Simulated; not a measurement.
## Run report: CH6AlNSi, molecular dynamics (part 1 of 2)

- system: CH6AlNSi, SMILES C[N]1[AlH][SiH2]1
- method: UKS r2SCAN-d3bj/6-31G*

The geometry comes from this level: PBE0-D4/def2-TZVP.

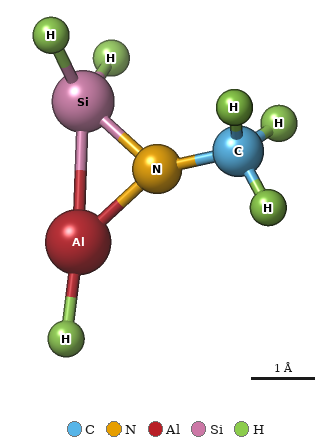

Figure 1. The starting structure (ball-and-stick view, seen at a tilt). Sticks mark near contacts. Bond lengths as drawn: Al–H 1.58 Å, Al–N 1.77 Å, Al–Si 2.29 Å, C–H 1.09 to 1.10 Å, C–N 1.44 Å, H–Si 1.50 Å and N–Si 1.77 Å.

### Input file
```yaml
crystal:
  periodic: [false, false, false]
  atoms:
    - {symbol: C, position_ang: [-0.156100, 1.408817, -0.203444]}
    - {symbol: N, position_ang: [0.121695, -0.004957, -0.227922]}
    - {symbol: Al, position_ang: [0.804041, -1.412999, -1.064673]}
    - {symbol: Si, position_ang: [-0.240931, -1.252949, 0.970921]}
    - {symbol: H, position_ang: [0.197170, 1.896472, -1.116124]}
    - {symbol: H, position_ang: [0.333574, 1.898996, 0.646380]}
    - {symbol: H, position_ang: [-1.231398, 1.604712, -0.116507]}
    - {symbol: H, position_ang: [1.538689, -1.672656, -2.439255]}
    - {symbol: H, position_ang: [-1.695779, -1.456220, 1.251213]}
    - {symbol: H, position_ang: [0.412140, -1.060315, 2.302412]}
basis:
  gaussian: {orbitals: "6-31G*"}
magnetization: {spin_polarized: true, initial_magnetization: 0}
hamiltonian: {xc: {name: r2SCAN}, dispersion: d3bj}
md: {timestep: 2 fs, n_steps: 30, ensemble: nve, temperature: 300, initial_velocities: maxwell_boltzmann, seed: 232}
```

Launched with:
```bash
dft run in.yaml --threads 2 --pin off --events-out ev --progress --plain --max-ram 4352MiB
```

### What the program printed
```
Warning: the engine holds no damping parameters fitted to this dispersion correction and functional, so the run takes those fitted to r2scan beside the three-body term, which d3bj leaves out (hamiltonian.dispersion, under Limitations)
Functional definition: r2SCAN
  name "r2SCAN"
  cite "Furness, Kaplan, Ning, Perdew & Sun, J. Phys. Chem. Lett. 11, 8208 (2020) doi:10.1021/acs.jpclett.0c02405"
  cite "Furness, Kaplan, Ning, Perdew & Sun, J. Phys. Chem. Lett. 11, 9248 (2020) doi:10.1021/acs.jpclett.0c03077"
  parent r2scan
  parameter k0 = 0.174
  parameter k1 = 0.065
  parameter a1 = 4.9479
  exchange = r2scan_x(k0 = k0, k1 = k1, a1 = a1)
  correlation = r2scan_c
1021 factors; their error is unknown
mean field evaluation 1: about -17085.1531 eV, gradient 4.6e1 eV
mean field evaluation 2: about -17021.9440 eV, gradient 1.0e2 eV
mean field evaluation 4: about -17094.6228 eV, gradient 7.8e0 eV
mean field evaluation 8: about -17094.9639 eV, gradient 3.2e-1 eV
mean field evaluation 16: about -17094.8964 eV, gradient 2.9e-4 eV
mean field -17094.89640304 eV, -628.2258554748 hartree, gradient 6.5e-5 eV, S^2 0.000000; 0 other end points of the search recorded, 0 dependent functions left out
the calculation of the forces begins
reference -17094.89641957 eV, -628.2258560824 hartree; 23, 23 occupied and 57, 57 virtual orbitals, 1021 factors
md step     0: t =     0.00 fs  T =   300.0 K  F+E_penalty+E_count = -17094.95476024 eV  E_kin = 0.310224 eV  conserved = -17094.64453624 eV  (34 SCF iters)
these checks for a lower state are left out or cut short: starts, cluster_reference, orbital_swaps, neighbouring_geometries, increment
1021 factors; their error is unknown
mean field -17094.78754532 eV, -628.2218550272 hartree, gradient 9.5e-6 eV, S^2 0.000000; 0 other end points of the search recorded, 0 dependent functions left out
the calculation of the forces begins
reference -17094.78756184 eV, -628.2218556343 hartree; 23, 23 occupied and 57, 57 virtual orbitals, 1021 factors
md step     1: t =     2.00 fs  T =   220.3 K  F+E_penalty+E_count = -17094.84577837 eV  E_kin = 0.227801 eV  conserved = -17094.61797762 eV  (35 SCF iters, 3 dispersion substeps)
[... from here on the SCF iterations and repeated set-up lines of each step are left out, up to the last step ...]
md step     2: t =     4.00 fs  T =   163.5 K  F+E_penalty+E_count = -17094.78434003 eV  E_kin = 0.169101 eV  conserved = -17094.61523923 eV  (35 SCF iters, 3 dispersion substeps)
md step     3: t =     6.00 fs  T =   164.4 K  F+E_penalty+E_count = -17094.80973226 eV  E_kin = 0.170015 eV  conserved = -17094.63971749 eV  (34 SCF iters, 3 dispersion substeps)
md step     4: t =     8.00 fs  T =    78.3 K  F+E_penalty+E_count = -17094.67850095 eV  E_kin = 0.080980 eV  conserved = -17094.59752071 eV  (34 SCF iters, 3 dispersion substeps)
md step     5: t =    10.00 fs  T =   140.1 K  F+E_penalty+E_count = -17094.78554374 eV  E_kin = 0.144856 eV  conserved = -17094.64068780 eV  (35 SCF iters, 3 dispersion substeps)
md step     6: t =    12.00 fs  T =   120.9 K  F+E_penalty+E_count = -17094.74639046 eV  E_kin = 0.125061 eV  conserved = -17094.62132964 eV  (35 SCF iters, 3 dispersion substeps)
md step     7: t =    14.00 fs  T =   110.3 K  F+E_penalty+E_count = -17094.72749875 eV  E_kin = 0.114063 eV  conserved = -17094.61343532 eV  (35 SCF iters, 3 dispersion substeps)
md step     8: t =    16.00 fs  T =   187.9 K  F+E_penalty+E_count = -17094.83518918 eV  E_kin = 0.194340 eV  conserved = -17094.64084925 eV  (35 SCF iters, 3 dispersion substeps)
md step     9: t =    18.00 fs  T =   134.8 K  F+E_penalty+E_count = -17094.74904799 eV  E_kin = 0.139361 eV  conserved = -17094.60968673 eV  (34 SCF iters, 3 dispersion substeps)
md step    10: t =    20.00 fs  T =   158.1 K  F+E_penalty+E_count = -17094.79916032 eV  E_kin = 0.163503 eV  conserved = -17094.63565757 eV  (34 SCF iters, 3 dispersion substeps)
md step    11: t =    22.00 fs  T =   158.8 K  F+E_penalty+E_count = -17094.79180889 eV  E_kin = 0.164232 eV  conserved = -17094.62757659 eV  (34 SCF iters, 3 dispersion substeps)
md step    12: t =    24.00 fs  T =   132.5 K  F+E_penalty+E_count = -17094.75228119 eV  E_kin = 0.137065 eV  conserved = -17094.61521643 eV  (36 SCF iters, 3 dispersion substeps)
md step    13: t =    26.00 fs  T =   198.3 K  F+E_penalty+E_count = -17094.84236107 eV  E_kin = 0.205050 eV  conserved = -17094.63731085 eV  (35 SCF iters, 3 dispersion substeps)
md step    14: t =    28.00 fs  T =   162.7 K  F+E_penalty+E_count = -17094.78920374 eV  E_kin = 0.168256 eV  conserved = -17094.62094812 eV  (35 SCF iters, 3 dispersion substeps)
md step    15: t =    30.00 fs  T =   162.4 K  F+E_penalty+E_count = -17094.79957120 eV  E_kin = 0.167913 eV  conserved = -17094.63165807 eV  (35 SCF iters, 3 dispersion substeps)
md step    16: t =    32.00 fs  T =   165.0 K  F+E_penalty+E_count = -17094.80449487 eV  E_kin = 0.170671 eV  conserved = -17094.63382430 eV  (35 SCF iters, 3 dispersion substeps)
md step    17: t =    34.00 fs  T =    97.2 K  F+E_penalty+E_count = -17094.71826932 eV  E_kin = 0.100508 eV  conserved = -17094.61776148 eV  (36 SCF iters, 3 dispersion substeps)
md step    18: t =    36.00 fs  T =   117.5 K  F+E_penalty+E_count = -17094.75247352 eV  E_kin = 0.121517 eV  conserved = -17094.63095664 eV  (36 SCF iters, 3 dispersion substeps)
md step    19: t =    38.00 fs  T =   104.7 K  F+E_penalty+E_count = -17094.73660022 eV  E_kin = 0.108301 eV  conserved = -17094.62829907 eV  (36 SCF iters, 3 dispersion substeps)
md step    20: t =    40.00 fs  T =   117.8 K  F+E_penalty+E_count = -17094.74651054 eV  E_kin = 0.121802 eV  conserved = -17094.62470826 eV  (35 SCF iters, 3 dispersion substeps)
md step    21: t =    42.00 fs  T =   185.2 K  F+E_penalty+E_count = -17094.82757556 eV  E_kin = 0.191561 eV  conserved = -17094.63601442 eV  (34 SCF iters, 3 dispersion substeps)
md step    22: t =    44.00 fs  T =   170.6 K  F+E_penalty+E_count = -17094.79965300 eV  E_kin = 0.176453 eV  conserved = -17094.62320014 eV  (35 SCF iters, 3 dispersion substeps)
md step    23: t =    46.00 fs  T =   190.4 K  F+E_penalty+E_count = -17094.82540272 eV  E_kin = 0.196857 eV  conserved = -17094.62854546 eV  (34 SCF iters, 3 dispersion substeps)
md step    24: t =    48.00 fs  T =   182.8 K  F+E_penalty+E_count = -17094.82495125 eV  E_kin = 0.189047 eV  conserved = -17094.63590420 eV  (34 SCF iters, 3 dispersion substeps)
md step    25: t =    50.00 fs  T =   138.9 K  F+E_penalty+E_count = -17094.76461074 eV  E_kin = 0.143605 eV  conserved = -17094.62100529 eV  (35 SCF iters, 3 dispersion substeps)
md step    26: t =    52.00 fs  T =   158.2 K  F+E_penalty+E_count = -17094.79602000 eV  E_kin = 0.163554 eV  conserved = -17094.63246633 eV  (35 SCF iters, 3 dispersion substeps)
md step    27: t =    54.00 fs  T =   133.6 K  F+E_penalty+E_count = -17094.76326285 eV  E_kin = 0.138142 eV  conserved = -17094.62512053 eV  (35 SCF iters, 3 dispersion substeps)
md step    28: t =    56.00 fs  T =   134.2 K  F+E_penalty+E_count = -17094.76177818 eV  E_kin = 0.138810 eV  conserved = -17094.62296784 eV  (35 SCF iters, 3 dispersion substeps)
md step    29: t =    58.00 fs  T =   159.6 K  F+E_penalty+E_count = -17094.80088433 eV  E_kin = 0.164997 eV  conserved = -17094.63588718 eV  (35 SCF iters, 3 dispersion substeps)
these checks for a lower state are left out or cut short: starts, cluster_reference, orbital_swaps, neighbouring_geometries, increment
1021 factors; their error is unknown
mean field -17094.70901189 eV, -628.2189689770 hartree, gradient 1.0e-5 eV, S^2 0.000000; 0 other end points of the search recorded, 0 dependent functions left out
the calculation of the forces begins
reference -17094.70902838 eV, -628.2189695831 hartree; 23, 23 occupied and 57, 57 virtual orbitals, 1021 factors
1021 factors; their error is unknown
mean field evaluation 256: about -17094.7561 eV, gradient 1.9e0 eV
mean field -17094.70901189 eV, -628.2189689770 hartree, gradient 1.3e-5 eV, S^2 0.000000; 1 other end points of the search recorded, 0 dependent functions left out
the calculation of the forces begins
reference -17094.70902838 eV, -628.2189695831 hartree; 23, 23 occupied and 57, 57 virtual orbitals, 1021 factors
md step    30: t =    60.00 fs  T =   140.4 K  F+E_penalty+E_count = -17094.76759279 eV  E_kin = 0.145150 eV  conserved = -17094.62244262 eV  (34 SCF iters, 3 dispersion substeps)
```

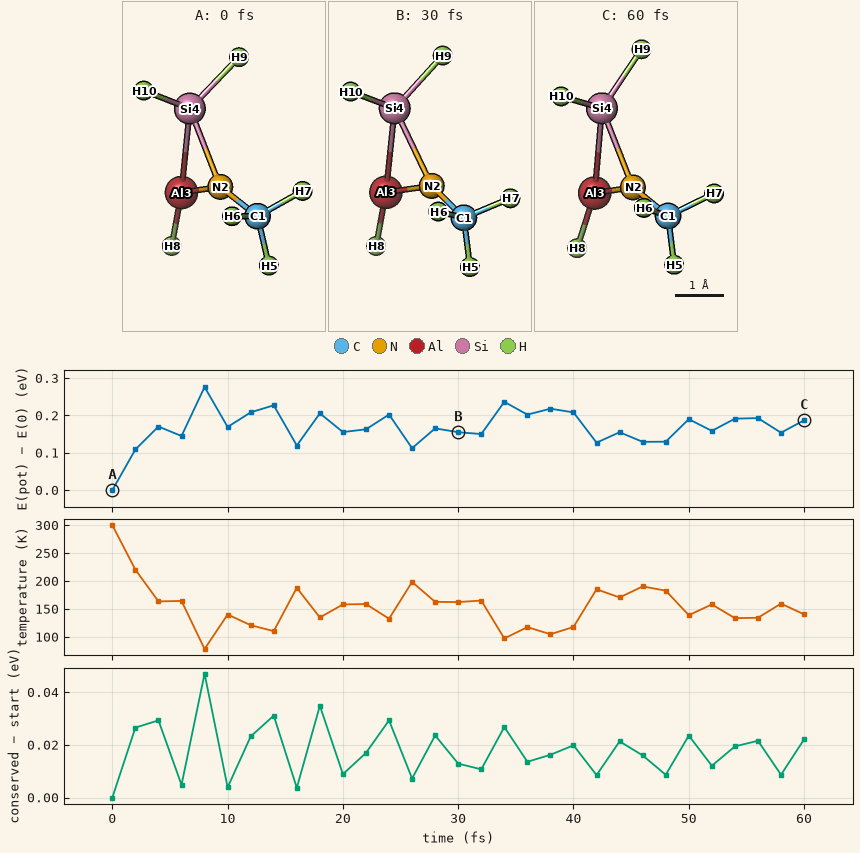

Figure 2. Frames of the molecular dynamics (ball-and-stick, seen at a tilt) above the curves, on which the letters mark them. The trajectory kept here has 31 frames over 60 fs. The temperature starts at 300 K, ranges from 78 to 300 K and averages 147 K over the second half. The potential energy ends 0.187 eV above its first value. The conserved quantity stays within 0.047 eV. After an unweighted best fit of the last frame on the first, the root-mean-square displacement is 0.14 Å.

```
Total energy: -17094.76760929 eV, -628.2211223916 hartree
Atom 0 at    -0.131247     1.381927    -0.194802 Å, force    -0.722854    -0.286401     1.500948 eV/Å
Atom 1 at     0.118058    -0.009216    -0.250994 Å, force    -0.110687    -0.757595    -0.035459 eV/Å
Atom 2 at     0.792414    -1.402778    -1.083905 Å, force     0.352060    -0.653048     0.014683 eV/Å
Atom 3 at    -0.247714    -1.244003     0.985486 Å, force     0.445177    -0.338576     0.018147 eV/Å
Atom 4 at     0.315660     1.903600    -0.978700 Å, force     0.936576     1.011076    -1.616064 eV/Å
Atom 5 at     0.239265     1.782784     0.750957 Å, force     0.006401     0.307505     0.255966 eV/Å
Atom 6 at    -1.197169     1.526846    -0.241764 Å, force    -0.770845     0.548700     0.044798 eV/Å
Atom 7 at     1.695208    -1.649579    -2.362564 Å, force    -0.038896     0.006587    -0.097706 eV/Å
Atom 8 at    -1.622817    -1.646584     1.408910 Å, force    -0.283989     0.188935    -0.256107 eV/Å
Atom 9 at     0.378866    -0.849325     2.277926 Å, force     0.187057    -0.027181     0.170793 eV/Å
Dipole moment:     0.009675     0.175892    -0.227824 e Å
```

### Trajectory as extended XYZ (Å, eV, eV/Å), 31 frames, from step=0 to step=30
```
10
Properties=species:S:1:pos:R:3:forces:R:3 step=0 time_fs=0.0 energy=-17094.95476 temperature=300.0
C    -0.1561    1.4088   -0.2034   -0.0460   0.2423   0.0004
N     0.1217   -0.0050   -0.2279    0.0304   0.2597  -0.1585
Al    0.8040   -1.4130   -1.0647    0.1442  -0.2971  -0.1765
Si   -0.2409   -1.2529    0.9709   -0.0877  -0.2817   0.2817
H     0.1972    1.8965   -1.1161    0.0512   0.0403  -0.1193
H     0.3336    1.8990    0.6464    0.0685   0.0384   0.1235
H    -1.2314    1.6047   -0.1165   -0.1454  -0.0015   0.0183
H     1.5387   -1.6727   -2.4393    0.0464  -0.0051  -0.0922
H    -1.6958   -1.4562    1.2512   -0.0853  -0.0080   0.0342
H     0.4121   -1.0603    2.3024    0.0238   0.0128   0.0883
10
Properties=species:S:1:pos:R:3:forces:R:3 step=1 time_fs=2.0 energy=-17094.84578 temperature=220.3
C    -0.1441    1.3994   -0.1991   -0.6790   1.7753  -1.1591
N     0.1149   -0.0022   -0.2336    0.2032   0.1001  -0.1040
Al    0.8038   -1.4115   -1.0580    0.3214  -0.4367  -0.5954
Si   -0.2436   -1.2517    0.9679   -0.0876  -0.3808   0.3499
H     0.2076    1.9470   -1.1675   -0.4654  -0.9313   1.5148
H     0.3104    1.9226    0.6675    0.0775  -0.2756  -0.2180
H    -1.2524    1.5858   -0.1139    0.7073  -0.0340  -0.1231
H     1.5390   -1.6787   -2.4588   -0.0926   0.0602   0.1905
H    -1.6985   -1.5132    1.2707    0.1560   0.1265   0.0321
H     0.4823   -1.0544    2.2629   -0.1407  -0.0035   0.1124
10
Properties=species:S:1:pos:R:3:forces:R:3 step=2 time_fs=4.0 energy=-17094.78434 temperature=163.5
C    -0.1343    1.3957   -0.1984   -1.0913   2.1565  -0.9870
N     0.1087    0.0009   -0.2395    0.3467  -0.1524  -0.0402
Al    0.8039   -1.4105   -1.0522    0.4139  -0.5203  -0.8682
Si   -0.2465   -1.2510    0.9653    0.0273  -0.4243   0.4300
H     0.2002    1.9618   -1.1608   -0.3549  -1.0068   1.4753
H     0.2901    1.9357    0.6802    0.1526  -0.4410  -0.3297
H    -1.2463    1.5656   -0.1159    0.6873   0.0796  -0.1459
H     1.5358   -1.6825   -2.4710   -0.1629   0.0972   0.3513
H    -1.6952   -1.5653    1.2913    0.3041   0.2434   0.0319
H     0.5471   -1.0487    2.2277   -0.3229  -0.0318   0.0825
10
Properties=species:S:1:pos:R:3:forces:R:3 step=3 time_fs=6.0 energy=-17094.80973 temperature=164.4
C    -0.1280    1.3990   -0.2010   -1.2172   1.1377   0.3768
N     0.1035    0.0035   -0.2455    0.4204  -0.4107   0.0242
Al    0.8047   -1.4103   -1.0476    0.3932  -0.5347  -0.9327
Si   -0.2492   -1.2509    0.9634    0.2809  -0.3950   0.4259
H     0.1792    1.9381   -1.0977    0.3215  -0.0854  -0.2311
H     0.2757    1.9319    0.6803    0.3150  -0.3440  -0.0726
H    -1.2139    1.5484   -0.1236   -0.1860   0.2882  -0.0509
H     1.5264   -1.6825   -2.4698   -0.1382   0.0940   0.3331
H    -1.6803   -1.6081    1.3132    0.2710   0.3066   0.0496
H     0.5995   -1.0441    2.1956   -0.4608  -0.0568   0.0777
10
Properties=species:S:1:pos:R:3:forces:R:3 step=4 time_fs=8.0 energy=-17094.67850 temperature=78.3
C    -0.1256    1.4059   -0.2023   -1.3648  -0.5449   2.1325
N     0.0994    0.0050   -0.2515    0.3763  -0.5103   0.0848
Al    0.8060   -1.4109   -1.0444    0.2779  -0.4994  -0.8063
Si   -0.2517   -1.2514    0.9620    0.6009  -0.3245   0.3191
H     0.1705    1.9111   -1.0434    1.1454   1.2244  -2.4426
H     0.2734    1.9149    0.6776    0.4463  -0.1035   0.2919
H    -1.1886    1.5422   -0.1332   -1.0205   0.4594   0.0506
H     1.5117   -1.6789   -2.4558   -0.0288   0.0547   0.1455
H    -1.6550   -1.6392    1.3370    0.0693   0.3068   0.0820
H     0.6342   -1.0418    2.1665   -0.5020  -0.0627   0.1424
10
Properties=species:S:1:pos:R:3:forces:R:3 step=5 time_fs=10.0 energy=-17094.78554 temperature=140.1
C    -0.1276    1.4110   -0.1968   -0.8975   0.2059   0.1395
N     0.0964    0.0051   -0.2573    0.1993  -0.3920   0.1538
Al    0.8077   -1.4122   -1.0423    0.1184  -0.4457  -0.5690
Si   -0.2532   -1.2522    0.9610    0.8592  -0.2687   0.1656
H     0.2057    1.9309   -1.0827    0.3880   0.1896  -0.4709
H     0.2882    1.8939    0.6861    0.3792   0.0388   0.3135
H    -1.2024    1.5537   -0.1408   -0.5409   0.4490   0.0324
H     1.4958   -1.6732   -2.4362    0.1242  -0.0024  -0.1385
H    -1.6270   -1.6585    1.3639   -0.1957   0.2677   0.1062
H     0.6498   -1.0418    2.1429   -0.4342  -0.0421   0.2675
10
Properties=species:S:1:pos:R:3:forces:R:3 step=6 time_fs=12.0 energy=-17094.74639 temperature=120.9
C    -0.1325    1.4168   -0.1908   -0.5366   1.0508  -1.3125
N     0.0939    0.0041   -0.2626   -0.0728  -0.0982   0.2187
Al    0.8096   -1.4142   -1.0410   -0.0088  -0.4006  -0.3738
Si   -0.2536   -1.2535    0.9603    0.9230  -0.2491   0.0468
H     0.2557    1.9581   -1.1400   -0.4789  -0.7528   1.4499
H     0.3174    1.8744    0.7066    0.0337  -0.0199  -0.1434
H    -1.2369    1.5823   -0.1473    0.5478   0.2862   0.0044
H     1.4848   -1.6677   -2.4220    0.2473  -0.0509  -0.3711
H    -1.6065   -1.6676    1.3949   -0.3568   0.2366   0.0823
H     0.6487   -1.0435    2.1295   -0.2978  -0.0021   0.3988
10
Properties=species:S:1:pos:R:3:forces:R:3 step=7 time_fs=14.0 energy=-17094.72750 temperature=110.3
C    -0.1391    1.4260   -0.1890   -0.0542   0.9510  -1.1887
N     0.0912    0.0028   -0.2673   -0.3620   0.1677   0.2831
Al    0.8115   -1.4167   -1.0403   -0.0361  -0.3728  -0.3723
Si   -0.2527   -1.2551    0.9596    0.7660  -0.2539   0.0614
H     0.2874    1.9564   -1.1417   -0.7034  -0.7682   1.6547
H     0.3480    1.8542    0.7217   -0.3223  -0.0536  -0.5137
H    -1.2504    1.6219   -0.1535    0.9288   0.1129   0.0394
H     1.4831   -1.6640   -2.4220    0.2653  -0.0640  -0.3935
H    -1.5997   -1.6676    1.4291   -0.3077   0.2459  -0.0191
H     0.6362   -1.0452    2.1314   -0.1744   0.0353   0.4488
10
Properties=species:S:1:pos:R:3:forces:R:3 step=8 time_fs=16.0 energy=-17094.83519 temperature=187.9
C    -0.1458    1.4383   -0.1911    0.3837  -0.1288   0.0221
N     0.0875    0.0020   -0.2712   -0.6024   0.2781   0.3412
Al    0.8133   -1.4197   -1.0401    0.0351  -0.3423  -0.5715
Si   -0.2508   -1.2570    0.9591    0.5175  -0.2371   0.2527
H     0.2922    1.9253   -1.0801   -0.1632   0.0269   0.2322
H     0.3662    1.8319    0.7170   -0.4115   0.0803  -0.3677
H    -1.2284    1.6658   -0.1583    0.3126   0.0395   0.1025
H     1.4917   -1.6629   -2.4370    0.1691  -0.0403  -0.1856
H    -1.6047   -1.6582    1.4625   -0.1126   0.2744  -0.1765
H     0.6171   -1.0456    2.1505   -0.1285   0.0492   0.3505
```

Timing: the run behind this (10 atoms in its input) took 2.8 min of wall time on 2 threads of Arm Neoverse V1. The host was shared, so the time is rough. The program was a development build.
